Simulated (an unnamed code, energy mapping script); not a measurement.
# EuGe3Ir: exchange couplings from total energies, part 2 of 2

How strongly do the moments of EuGe3Ir couple under PBE+U (6 eV)? The plan is to run several orders and fit a Heisenberg model.

PBE with U = 6 eV on Eu f, ortho-atomic projectors; plane waves, U on orthogonalised atomic orbitals unless named otherwise, collinear spin, no spin–orbit coupling.

So far. Step 8 (Order 7: parallel, cell D of 15 atoms): The run ends ferromagnetic. For each magnetic atom its energy differs from the parallel run of the first cell by -0.96 meV, an error that one common reference would have brought in. Step 9 (Run 8 (uncompensated ++−; cell D, 15 atoms)): The run ends ferrimagnetic, 2.18 meV a magnetic atom below the parallel order of its cell (energies taken at zero occupation width, not the printed F).

## Step 10: Run 9 (parallel; cell E, 15 atoms)

This run holds the same structure in another cell (a 5.973 → 4.472 Å, b 5.973 → 8.700 Å, c 10.000 → 8.700 Å, α 99.6 → 71.3°, β 99.6 → 75.1°, γ 116.1 → 75.1°).

The input, input.yaml:

```yaml
crystal:
  lattice:
    - [0.0, -4.472308, 0.0]
    - [-6.708462, -2.236154, 5.067373]
    - [-6.708462, -2.236154, -5.067373]
  atoms:
    - { symbol: Eu, position: [0.333333333, 0.667017667, 0.666315667], spin: 7.0 }
    - { symbol: Eu, position: [0.666666667, 0.333684333, 0.332982333], spin: 7.0 }
    - { symbol: Eu, position: [0.0, 0.000351, 0.999649], spin: 7.0 }
    - { symbol: Ge, position: [0.5, 0.745076, 0.254924] }
    - { symbol: Ge, position: [0.833333333, 0.411742667, 0.921590667] }
    - { symbol: Ge, position: [0.166666667, 0.078409333, 0.588257333] }
    - { symbol: Ge, position: [0.833333333, 0.911742667, 0.421590667] }
    - { symbol: Ge, position: [0.166666667, 0.578409333, 0.088257333] }
    - { symbol: Ge, position: [0.5, 0.245076, 0.754924] }
    - { symbol: Ge, position: [0.333333333, 0.251047667, 0.082285667] }
    - { symbol: Ge, position: [0.666666667, 0.917714333, 0.748952333] }
    - { symbol: Ge, position: [0.0, 0.584381, 0.415619] }
    - { symbol: Ir, position: [0.333333333, 0.014382667, 0.318950667] }
    - { symbol: Ir, position: [0.666666667, 0.681049333, 0.985617333] }
    - { symbol: Ir, position: [0.0, 0.347716, 0.652284] }
magnetization:
  spin_polarized: true
kpoints:
  mp_grid: { grid: [10, 10, 10] }
hamiltonian:
  xc: pbe
  hubbard:
    sites:
      - { species: Eu, l: f, u_eff: 6.0 }
      - { site: 0, l: f, u_eff: 6.0, starting_ns: [{ spin: up, occupation_matrix: eu1_major }, { spin: down, occupation_matrix: eu1_minor }] }
      - { site: 1, l: f, u_eff: 6.0, starting_ns: [{ spin: up, occupation_matrix: eu1_major }, { spin: down, occupation_matrix: eu1_minor }] }
      - { site: 2, l: f, u_eff: 6.0, starting_ns: [{ spin: up, occupation_matrix: eu1_major }, { spin: down, occupation_matrix: eu1_minor }] }
    projectors: ortho-atomic
    occupation_matrices:
      eu1_major:
        matrix:
          - [0.987, 0.0, 0.0, 0.0, 0.0, 0.0, 0.0]
          - [0.0, 0.992, 0.0, 0.0, 0.0, -0.003, 0.0]
          - [0.0, 0.0, 0.992, 0.0, 0.0, 0.0, 0.003]
          - [0.0, 0.0, 0.0, 0.992, 0.0, 0.0, 0.0]
          - [0.0, 0.0, 0.0, 0.0, 0.986, 0.0, 0.0]
          - [0.0, -0.003, 0.0, 0.0, 0.0, 0.991, 0.0]
          - [0.0, 0.0, 0.003, 0.0, 0.0, 0.0, 0.991]
      eu1_minor:
        matrix:
          - [0.002, 0.0, 0.0, 0.0, 0.0, 0.0, 0.0]
          - [0.0, 0.001, 0.0, 0.0, 0.0, 0.0, 0.0]
          - [0.0, 0.0, 0.001, 0.0, 0.0, 0.0, 0.0]
          - [0.0, 0.0, 0.0, 0.002, 0.0, 0.0, 0.0]
          - [0.0, 0.0, 0.0, 0.0, 0.002, 0.0, 0.0]
          - [0.0, 0.0, 0.0, 0.0, 0.0, 0.001, 0.0]
          - [0.0, 0.0, 0.0, 0.0, 0.0, 0.0, 0.001]
scf:
  occupations: { method: fermi_dirac, width: 0.1 }
output:
  eigenvalues: true
```

The run is started by

```bash
> dft run input.yaml --threads 8 --pin off --max-ram 61440MiB --backend cuda --events-out ev --progress --plain --runs-dir out --max-vram 78GiB
```

The job ended after 17 s (1 × NVIDIA GB200 with 8 threads of Arm Neoverse V2, shared host; peak memory 4 GiB).

The run ends ferromagnetic. For each magnetic atom its energy differs from the parallel run of the first cell by -0.36 meV, an error that one common reference would have brought in.

## Step 11: Run 10 (uncompensated ++−; cell E, 15 atoms)

This order reverses 1.33 of the 4 neighbours at 4.47 Å, 5.33 of the 8 neighbours at 5.97 Å and 2.67 of the 4 neighbours at 6.33 Å, counted for an average magnetic atom.

input.yaml, as its differences from that of step 10:

```diff
@@ -8,3 +8,3 @@
     - { symbol: Eu, position: [0.666666667, 0.333684333, 0.332982333], spin: 7.0 }
-    - { symbol: Eu, position: [0.0, 0.000351, 0.999649], spin: 7.0 }
+    - { symbol: Eu, position: [0.0, 0.000351, 0.999649], spin: -7.0 }
     - { symbol: Ge, position: [0.5, 0.745076, 0.254924] }
@@ -32,3 +32,3 @@
       - { site: 1, l: f, u_eff: 6.0, starting_ns: [{ spin: up, occupation_matrix: eu1_major }, { spin: down, occupation_matrix: eu1_minor }] }
-      - { site: 2, l: f, u_eff: 6.0, starting_ns: [{ spin: up, occupation_matrix: eu1_major }, { spin: down, occupation_matrix: eu1_minor }] }
+      - { site: 2, l: f, u_eff: 6.0, starting_ns: [{ spin: up, occupation_matrix: eu1_minor }, { spin: down, occupation_matrix: eu1_major }] }
     projectors: ortho-atomic
```

Run time: 14 s. Hardware: 1 × NVIDIA GB200 with 8 threads; peak memory 4 GiB; 87 s of CPU time.

The run ends ferrimagnetic, 2.03 meV a magnetic atom below the parallel order of its cell (energies taken at zero occupation width, not the printed F).

## Step 12: From energies to couplings

Each energy difference is a sum of couplings weighted by the pairs that the order reverses. A few near shells are fitted to the differences by least squares. Energies are those extrapolated to zero occupation width, not the free energies F.

The orders that converged (zero: parallel moments in the same cell):

```
                      order  atoms  energy (meV a magnetic atom)  moments (μB)  moments kept as typed  opposed neighbours at 4.47, 5.97, 6.33 Å
         parallel in cell A     10                          0.00          6.91                    yes                                   0, 0, 0
   compensated +− in cell A     10                         -1.75          6.92                    yes                                   4, 4, 0
         parallel in cell B     10                          0.00          6.91                    yes                                   0, 0, 0
   compensated +− in cell B     10                         -2.79          6.91                    yes                                   0, 8, 0
         parallel in cell C     10                          0.00          6.91                    yes                                   0, 0, 0
   compensated +− in cell C     10                         -2.89          6.92                    yes                                   2, 4, 4
         parallel in cell D     15                          0.00          6.91                    yes                                   0, 0, 0
uncompensated ++− in cell D     15                         -2.18          6.91                    yes                          2.67, 2.67, 1.33
         parallel in cell E     15                          0.00          6.91                    yes                                   0, 0, 0
uncompensated ++− in cell E     15                         -2.03          6.91                    yes                          1.33, 5.33, 2.67
```

The Heisenberg fit (each pair counts twice, positive J is ferromagnetic):

| pair | distance (Å) | neighbours | J (meV) |
| --- | --- | --- | --- |
| Eu–Eu | 4.47 | 4 | -0.0405 |
| Eu–Eu | 5.97 | 8 | -0.0428 |
| Eu–Eu | 6.33 | 4 | -0.159 |
| Eu–Eu | 8.70 | 16 | -0.0651 |

Adding the shell at 8.94 Å gives -0.044, -0.035, -0.17, -0.070 and 0.031 meV and a mean-field temperature of 6.37 K, an exact solve that tests nothing.

The script's first fit left out a shell that the energies need; these couplings, and the temperatures drawn from them, were computed anew from the same energies.

In mean field these couplings order at 5.26 K, and give a Curie–Weiss temperature of -16.9 K.

## Step 13: Ordering temperature by Monte Carlo

Mean field ignores fluctuations and overstates the ordering temperature, so the model is also sampled. The heat capacity peaks where order sets in.

Classical unit spins with these couplings on 10×8×4 copies of a cell that holds the lowest order (640 spins), heat-bath sweeps, cooled from random directions, 300 sweeps to settle and 900 measured at each temperature.

```
T (K)  order along the lowest pattern  net moment  heat capacity (k_B a spin)
 0.63                            0.04        0.01                        1.17
 1.17                            0.05        0.01                        1.05
 1.72                            0.06        0.01                        1.29
 2.26                            0.07        0.01                        1.44
 2.53                            0.08        0.01                        2.05
  2.8                            0.10        0.01                        1.92
 3.34                            0.09        0.01                        1.06
 3.62                            0.08        0.01                        0.78
 4.16                            0.07        0.02                        0.70
  4.7                            0.07        0.02                        0.47
 5.24                            0.06        0.02                        0.42
 5.79                            0.06        0.02                        0.32
```

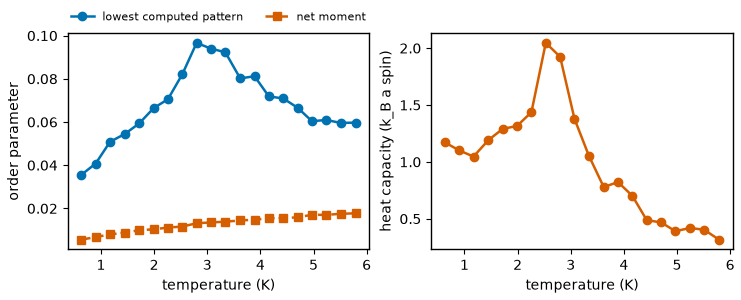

Order parameter and heat capacity against temperature.

The smoothed heat capacity peaks at 2.6 K. The order column follows one pattern alone; equivalent domains or another pattern share the rest.

## Step 14: Comparison

The first set of orders, under PBEsol+U (6 eV), took 2.1 min of wall time summed over its finished orders (seed run apart), these 2.1 min.

```csv
quantity,this set,first set
"J at 4.47 Å, meV",-0.0405,-0.0284
"J at 5.97 Å, meV",-0.0428,-0.0443
"J at 6.33 Å, meV",-0.159,-0.154
"J at 8.70 Å, meV",-0.0651,-0.0633
"ordering temperature, mean field, K",5.26,5.08
"heat-capacity peak, Monte Carlo, K",2.6,2.6
```

The coupling that led in the first set goes from -0.154 to -0.159 meV.

## Step 15: Summary of results

| Quantity | Value |
| --- | --- |
| lowest order tried | compensated +− in cell C |
| largest fitted value, Eu–Eu at 6.33 Å | -0.159 meV |
| ordering temperature, mean field | 5.26 K |
| heat-capacity peak, Monte Carlo | 2.6 K |

Of the orders tried, EuGe3Ir prefers the order “compensated +− in cell C” under PBE+U (6 eV), with 2 of 4 neighbours at 4.47 Å, 4 of 8 neighbours at 5.97 Å and 4 of 4 neighbours at 6.33 Å opposed. The next opposed order lies only 0.10 meV higher, so the two are not resolved. The largest fitted coupling is the Eu–Eu pair at 6.33 Å, antiferromagnetic at -0.16 meV. It also takes up the part of reversed shells that are not fitted, so neither its size nor its rank as a single path is established. The orders also reverse pairs at 8.94 and 10.00 Å, which are not fitted, so the fitted values hold their part too. With 5 differences for 4 couplings the fit misses by 0.074 meV at most, a small part of the spread. In the fitted orders moments change by up to 0.12 % against the parallel run of the same cell, so their size stays put. Every order is gapless on its mesh at this level. In a metal exchange reaches farther, and a short model of fixed moments is less apt. One more shell, at 8.94 Å, moves the mean-field temperature from 5.26 to 6.37 K, so the temperatures, and any agreement with experiment, hang on where the fit is cut. Monte Carlo puts the peak at 0.49 of the mean-field temperature, low enough to point to frustration or weakly coupled layers or chains. In tests on simple cubic and body-centred models such peaks lay 5 to 6 % under the bulk value. On cooling, the order along the one computed pattern stays at or under 0.10: the model settles in an equivalent domain, a degenerate mixture or another order. The Curie–Weiss temperature is 6.5 times the peak temperature in size, a mark of frustration. The parallel order holds 7 μB a magnetic atom, spin 3.5; the common factor (S+1)/S would raise the classical 2.6 K to 3.34 K, a correction that often overshoots. The classical value and the one scaled by (S+1)/S differ by a factor of 1.3, so closeness of either to the measured temperature is partly a matter of convention.

Calculation against experiment:

| quantity | measured | PBE+U (6 eV), Monte Carlo | PBE+U (6 eV), Monte Carlo × (S+1)/S |
| --- | --- | --- | --- |
| ordering temperature (spin model) (K) | 12.4 | 2.6 (-79.0 %) | 3.3 (-73.0 %) |

Measured values from arxiv:1503.00936 (2015).

How well it matches: The ordering temperature is off by -79.0 % at PBE+U (6 eV), Monte Carlo: a clear miss. No cell relaxation is part of this session.

[Logs and program files are shortened in this print: banners, set-up blocks, solver, clock and traceback lines can be left out without a mark of their own.]

[Logs are printed without paths, hosts, clocks, repeated set-up lines and the standing remarks that a program may print on its own settings, such as how far it seeks lower states.]

[Hosts, paths, dates, database ids (printed as entryN), source tags and the programs' standing remarks are cut or masked in the printed files.]

[Where a cell is said to come from a database of computed structures, the database is the Materials Project.]
